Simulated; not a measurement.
# CN (quartet): the correlation ladder at distance N1–C2 = 2.190 Å, cc-pVDZ, part 2 of 2

Gaussian basis; cc-pVDZ, core rule «outside noble gas», up to 2 orbitals frozen.

## Step 11: CASSCF and MRCISD+Q, 9 electrons in 8 orbitals

Input file in.yaml:

```yaml
crystal:
  periodic: [false, false, false]
  atoms:
    - {symbol: N, position_ang: [0.000000, 0.000000, 0.000000]}
    - {symbol: C, position_ang: [0.000000, 0.000000, 2.190000]}
basis:
  gaussian: {orbitals: cc-pVDZ}
magnetization: {spin_polarized: false, initial_magnetization: 3}
correlation: {method: fic_mrcisd_q, electrons: outside_noble_gas, active_space: {window: {electrons: 9, orbitals: 8}, shells: [{species: C, l: s, shell: 2}, {species: C, l: p, shell: 2}, {species: "N", l: s, shell: 2}, {species: "N", l: p, shell: 2}]}}
```

On the command line:

```bash
$ dft run in.yaml --threads 1 --pin off --events-out ev --progress --plain --max-ram 2393MiB
```

Standard output, shortened:

```text
Functional definition: HF
  name "HF"
  cite "Fock, Z. Phys. 61, 126 (1930) doi:10.1007/BF01340294"
  parent pbe
[...]
483 factors; integrals over basis functions are off by at most 1.3e-7 eV
[...]
mean field -2502.93772769 eV, -91.9812649405 hartree, gradient 4.7e-6 eV, S^2 3.750000; 8 other end points of the search recorded, 0 dependent functions left out
reference -2502.93772769 eV, -91.9812649405 hartree; 8, 5 occupied and 20, 23 virtual orbitals, 483 factors
state -2505.88822544 eV, -92.0896937328 hartree
contracted CI cycle   1: correlation 0.00000000 eV, 0.0000000000 hartree, residual 1.75e1 eV
contracted CI cycle   2: correlation -3.95834287 eV, -0.1454664176 hartree, residual 2.57e0 eV
contracted CI cycle   3: correlation -4.04565717 eV, -0.1486751589 hartree, residual 4.97e-1 eV
contracted CI cycle   4: correlation -4.04934074 eV, -0.1488105274 hartree, residual 9.64e-2 eV
contracted CI cycle   5: correlation -4.04946677 eV, -0.1488151590 hartree, residual 1.97e-2 eV
contracted CI cycle   6: correlation -4.04947222 eV, -0.1488153593 hartree, residual 3.93e-3 eV
contracted CI cycle   7: correlation -4.04947244 eV, -0.1488153672 hartree, residual 8.55e-4 eV
state -2505.88822544 eV, -92.0896937328 hartree; corrected -2510.17708453 eV, -92.2473063972 hartree
Total energy: -2510.17708453 eV, -92.2473063972 hartree
Checks for a lower state left out: starts, orbital_swaps
```

Wall time 3.3 s (1 thread of Intel Xeon Platinum 8375C at 2.90GHz, shared host).

From the report: 392 determinants; active occupations 2.00, 1.95, 1.62, 1.03, 1.00, 0.97, 0.38, 0.06.

## Step 12: CASSCF and MRCISD+Q(relaxed), 9 electrons in 8 orbitals

Input file in.yaml:

```yaml
crystal:
  periodic: [false, false, false]
  atoms:
    - {symbol: N, position_ang: [0.000000, 0.000000, 0.000000]}
    - {symbol: C, position_ang: [0.000000, 0.000000, 2.190000]}
basis:
  gaussian: {orbitals: cc-pVDZ}
magnetization: {spin_polarized: false, initial_magnetization: 3}
correlation: {method: fic_mrcisd_q_relaxed, electrons: outside_noble_gas, active_space: {window: {electrons: 9, orbitals: 8}, shells: [{species: C, l: s, shell: 2}, {species: C, l: p, shell: 2}, {species: "N", l: s, shell: 2}, {species: "N", l: p, shell: 2}]}}
```

Launched as before.

Standard output, shortened:

```text
Functional definition: HF
  name "HF"
  cite "Fock, Z. Phys. 61, 126 (1930) doi:10.1007/BF01340294"
  parent pbe
[...]
483 factors; integrals over basis functions are off by at most 1.3e-7 eV
[...]
mean field -2502.93772769 eV, -91.9812649405 hartree, gradient 4.7e-6 eV, S^2 3.750000; 8 other end points of the search recorded, 0 dependent functions left out
reference -2502.93772769 eV, -91.9812649405 hartree; 8, 5 occupied and 20, 23 virtual orbitals, 483 factors
state -2505.88822544 eV, -92.0896937328 hartree
contracted CI cycle   1: correlation -0.00000000 eV, -0.0000000000 hartree, residual 1.75e1 eV
contracted CI cycle   2: correlation -3.95834287 eV, -0.1454664176 hartree, residual 2.70e0 eV
contracted CI cycle   3: correlation -4.05338047 eV, -0.1489589848 hartree, residual 1.02e0 eV
contracted CI cycle   4: correlation -4.06878539 eV, -0.1495251051 hartree, residual 2.75e-1 eV
contracted CI cycle   5: correlation -4.07024102 eV, -0.1495785986 hartree, residual 1.22e-1 eV
contracted CI cycle   6: correlation -4.07061193 eV, -0.1495922293 hartree, residual 6.59e-2 eV
contracted CI cycle   7: correlation -4.07071052 eV, -0.1495958525 hartree, residual 4.43e-2 eV
contracted CI cycle   8: correlation -4.07074688 eV, -0.1495971885 hartree, residual 2.43e-2 eV
contracted CI cycle   9: correlation -4.07076032 eV, -0.1495976823 hartree, residual 1.39e-2 eV
contracted CI cycle  10: correlation -4.07076532 eV, -0.1495978661 hartree, residual 8.87e-3 eV
contracted CI cycle  11: correlation -4.07076669 eV, -0.1495979165 hartree, residual 5.04e-3 eV
contracted CI cycle  12: correlation -4.07076711 eV, -0.1495979320 hartree, residual 2.22e-3 eV
contracted CI cycle  13: correlation -4.07076719 eV, -0.1495979350 hartree, residual 8.97e-4 eV
state -2505.88822544 eV, -92.0896937328 hartree; corrected -2510.20255005 eV, -92.2482422379 hartree
Total energy: -2510.20255005 eV, -92.2482422379 hartree
Checks for a lower state left out: starts, orbital_swaps
```

Run time: 3.9 s. Hardware: 1 thread of Intel Xeon Platinum 8375C at 2.90GHz, shared host.

From the report: 392 determinants; active occupations 2.00, 1.95, 1.62, 1.03, 1.00, 0.97, 0.38, 0.06.

## Step 13: CASSCF and NEVPT2, 9 electrons in 8 orbitals

Input file in.yaml:

```yaml
crystal:
  periodic: [false, false, false]
  atoms:
    - {symbol: N, position_ang: [0.000000, 0.000000, 0.000000]}
    - {symbol: C, position_ang: [0.000000, 0.000000, 2.190000]}
basis:
  gaussian: {orbitals: cc-pVDZ}
magnetization: {spin_polarized: false, initial_magnetization: 3}
correlation: {method: sc_nevpt2, electrons: outside_noble_gas, active_space: {window: {electrons: 9, orbitals: 8}, shells: [{species: C, l: s, shell: 2}, {species: C, l: p, shell: 2}, {species: "N", l: s, shell: 2}, {species: "N", l: p, shell: 2}]}}
```

Launched as before.

Standard output, shortened:

```text
Functional definition: HF
  name "HF"
  cite "Fock, Z. Phys. 61, 126 (1930) doi:10.1007/BF01340294"
  parent pbe
[...]
483 factors; integrals over basis functions are off by at most 1.3e-7 eV
[...]
mean field -2502.93772769 eV, -91.9812649405 hartree, gradient 4.7e-6 eV, S^2 3.750000; 8 other end points of the search recorded, 0 dependent functions left out
reference -2502.93772769 eV, -91.9812649405 hartree; 8, 5 occupied and 20, 23 virtual orbitals, 483 factors
state -2505.88822544 eV, -92.0896937328 hartree
state -2505.88822544 eV, -92.0896937328 hartree; corrected -2509.25971320 eV, -92.2135936228 hartree
Total energy: -2509.25971320 eV, -92.2135936228 hartree
Checks for a lower state left out: starts, orbital_swaps
```

Run time: 2 s. Hardware: 1 thread of Intel Xeon Platinum 8375C at 2.90GHz, shared host.

From the report: 392 determinants; active occupations 2.00, 1.95, 1.62, 1.03, 1.00, 0.97, 0.38, 0.06.

## Step 14: How many determinants matter

Natural occupations of the CASSCF valence state about the gap (report; correlated orbitals 1 to 8): 1.998, 1.951, 1.621, 1.028, 0.996, 0.972, 0.379, 0.055. The count of effectively unpaired electrons, Σ n²(2 − n)², is 3.77; a single determinant of this spin has 3.

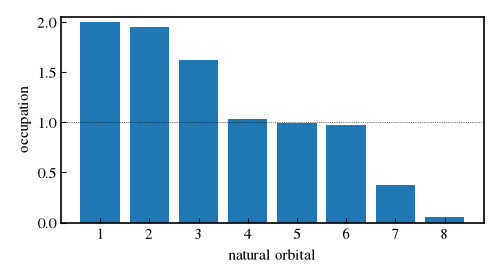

Natural occupations of the CASSCF valence state.

## Step 15: Misses and costs

No level here is safe as a reference; RCCSDT(Q) serves as a yardstick only. Rows without a time come out of other runs: HF, MP2 and CCSD of CCSD(T), CCSDT of CCSDT(Q), CASSCF and MRCISD of the multireference runs. The times of RCCSD(T), UCCSD(T) include forces.

Differences are taken before rounding.

| method | energy from the lowest RHF (kcal/mol) | from RCCSDT(Q) (kcal/mol) | time |
| --- | --- | --- | --- |
| RHF | 0.00 | +166.74 |  |
| RMP2 | -121.23 | +45.52 |  |
| UMP2 | -119.05 | +47.69 |  |
| CISD | -143.85 | +22.89 | 2 s |
| RCCSD | -155.10 | +11.64 |  |
| UCCSD | -154.61 | +12.13 |  |
| RCCSD(T) | -163.16 | +3.59 | 4 s |
| UCCSD(T) | -162.89 | +3.85 | 7 s |
| BCCD(T) | -162.22 | +4.52 | 4.2 s |
| RCCSDT | -165.85 | +0.90 |  |
| UCCSDT | -165.81 | +0.94 |  |
| RCCSDT(Q) | -166.74 | 0 | 12 s |
| UCCSDT(Q) | -166.84 | -0.10 | 14 s |
| CASSCF pair | -53.46 | +113.28 |  |
| NEVPT2 pair | -141.10 | +25.64 | 1.3 s |
| MRCISD pair | -158.66 | +8.09 |  |
| MRCISD+Q pair | -166.96 | -0.22 | 2.3 s |
| CASSCF valence | -68.04 | +98.70 |  |
| NEVPT2 valence | -145.79 | +20.95 | 2 s |
| MRCISD valence | -161.42 | +5.32 |  |
| MRCISD+Q valence | -166.94 | -0.20 | 3.3 s |
| MRCISD+Q(relaxed) valence | -167.53 | -0.79 | 3.9 s |

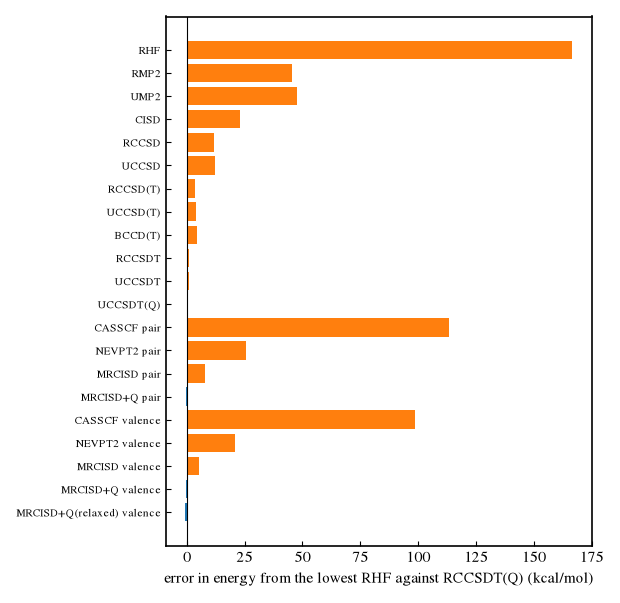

How far each level lands from RCCSDT(Q).

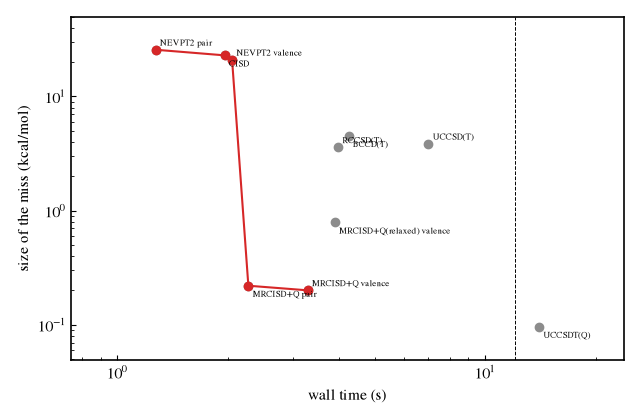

Accuracy for the time spent; red marks the levels that beat every quicker one drawn (of those quicker than the yardstick), and the dashed line is the time of RCCSDT(Q). Times are from a shared host.

Left out of the table: UHF (another determinant or state than the rows shown).

The program flags RCCSD(T), UCCSD(T), BCCD(T), RCCSDT(Q), UCCSDT(Q) as in doubt (see the logs), so the zero of the table is itself unsure.

## Step 16: Summary of results

What follows sums up all 2 parts.

| quantity | value |
| --- | --- |
| RCCSDT(Q) below the RHF energy | -7.2307 eV |
| RMP2 from RCCSDT(Q) | +45.52 kcal/mol |
| UMP2 from RCCSDT(Q) | +47.69 kcal/mol |
| RCCSD from RCCSDT(Q) | +11.64 kcal/mol |
| RCCSD(T) from RCCSDT(Q) | +3.59 kcal/mol |
| UCCSD(T) from RCCSDT(Q) | +3.85 kcal/mol |
| UCCSDT(Q) from RCCSDT(Q) | -0.10 kcal/mol |
| NEVPT2 pair from RCCSDT(Q) | +25.64 kcal/mol |
| MRCISD+Q pair from RCCSDT(Q) | -0.22 kcal/mol |
| NEVPT2 valence from RCCSDT(Q) | +20.95 kcal/mol |
| T1 diagnostic | 0.050 |
| effectively unpaired electrons | 3.77 |

**Reading.** RCCSD(T) misses by +3.59 kcal/mol, 2.2 % of the correlation energy. The occupations show some static correlation. Coupled cluster took another determinant than the lowest Hartree-Fock one. Warnings: spin contamination; coupled cluster took another determinant than the lowest; large T1 diagnostic.
